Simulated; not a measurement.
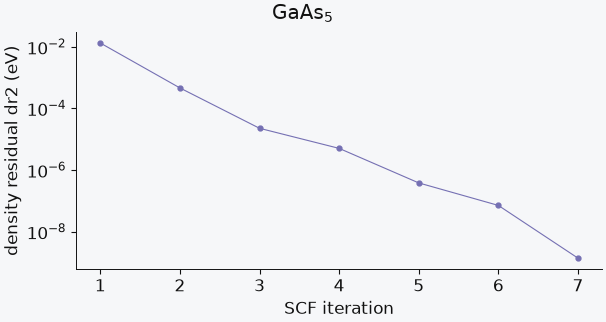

The plot shows the SCF iterations of a calculation: density residual dr2. The starting density is a sum of atomic densities corrected by a trained network.

GaAs₅ (6 atoms in the cell), run with an electronic-structure code.

```
crystal:
  lattice:
    - [5.442014585, 0.0, 0.0]
    - [-2.7210072925, 4.7129228783, 0.0]
    - [0.0, 0.0, 5.0608091349]
  atoms:
    - { symbol: Ga, position: [0.0, 0.0, 0.0] }
    - { symbol: As, position: [0.3333333333, 0.6666666667, 0.0] }
    - { symbol: As, position: [0.6666666667, 0.3333333333, 0.0] }
    - { symbol: As, position: [0.5, 0.0, 0.5] }
    - { symbol: As, position: [0.5, 0.5, 0.5] }
    - { symbol: As, position: [0.0, 0.5, 0.5] }
basis:
  ecutwfc: 420
kpoints:
  mp_grid: { grid: [12, 12, 8] }
hamiltonian:
  xc: pbe
scf:
  occupations: { method: gaussian, width: 1.0 }
  max_iter: 100
output:
  forces: true
  eigenvalues: true
  stress: true
```

Run as:
```bash
dft run input.yaml --threads 1 --pin off --max-ram 2560MiB --backend cpu --events-out ev --progress --plain --runs-dir out
```

Q: Was self-consistency reached?

A: The run converged; it took 7 iterations. The residual falls at every step.

Q: What is the residual at the start and at the end?

A: It starts near 0.01 and ends near 10⁻⁹ eV.

Q: Is anything amiss with this input?

A: The input holds a fault (a smearing of electronvolts). The SCF closed all the same, which doesn't make the results meaningful for the real system.

The run behind this (6 atoms in its input) took 39 s (wall time) on one thread of Intel Xeon Platinum 8259CL (Skylake/Cascade Lake), with a peak memory of 0.79 GiB. The host was shared, and the program was a development build.
